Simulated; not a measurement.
Consider YTl.

The calculation's input:

```
crystal:
  lattice:
    - [3.7403367379, 0.0, 0.0]
    - [0.0, 3.7403367379, 0.0]
    - [0.0, 0.0, 3.7403367379]
  atoms:
    - { symbol: "Y", position: [0.5, 0.5, 0.5] }
    - { symbol: Tl, position: [0.0, 0.0, 0.0] }
basis:
  ecutwfc: 420
kpoints:
  mp_grid: { grid: [12, 12, 12] }
hamiltonian:
  xc: pbesol
scf:
  occupations: { method: fermi_dirac, width: 0.15 }
output:
  forces: true
  stress: true
  eigenvalues: true
  write_density: true
  write_potential: true
  elf: true
  volumetric_format: npy
relax:
  adjacent_minimum: "off"
  f_tol: 0.001
  max_steps: 60
  cell: { stress_tol: 0.02, p_target: 5.0 }
```

Command:

```sh
dft run input.yaml --threads 1 --pin off --max-ram 3072MiB --backend cpu --events-out ev --progress --plain --runs-dir out
```

Below, planes, directions and counts refer to the conventional cell (a = 3.66 Å, b = 3.66 Å, c = 3.66 Å, α = 90.00°, β = 90.00°, γ = 90.00°).

The fields are those of the run's last geometry, not of the input's.

Space group Pm-3m; computed pressure about 5 GPa in this cell.

These are results of an electronic-structure code, DFT PBEsol, scalar-relativistic, plane waves, PAW, not measurements.

Q: What will maps of the valence pseudo-density and electron localisation function show?

A: Y–Tl (3.17 Å): ρ is about 0.17 e/Å³ halfway; the ELF is about 0.25 at the midpoint and 0.10 at its lowest between the atoms; no shared electron pair shows on this line.

Q: Does the calculation give a band gap?

A: It is metallic or semimetallic at this level of theory: no gap opens.

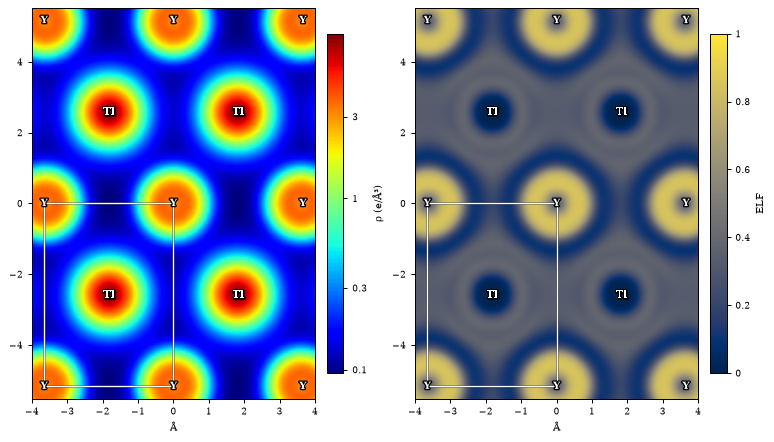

Computed valence pseudo-density and electron localisation function on the (110) plane of the conventional cell, in this order. 

In a PAW calculation such maps are meaningful between the atoms, not at the nuclei.

Run time: the PBEsol cell relaxation behind this (2 atoms in its input) needed 22 s on one thread of Arm Neoverse V2, with a peak memory of 0.37 GiB. The host was shared, so the time is rough. The program was a development build.
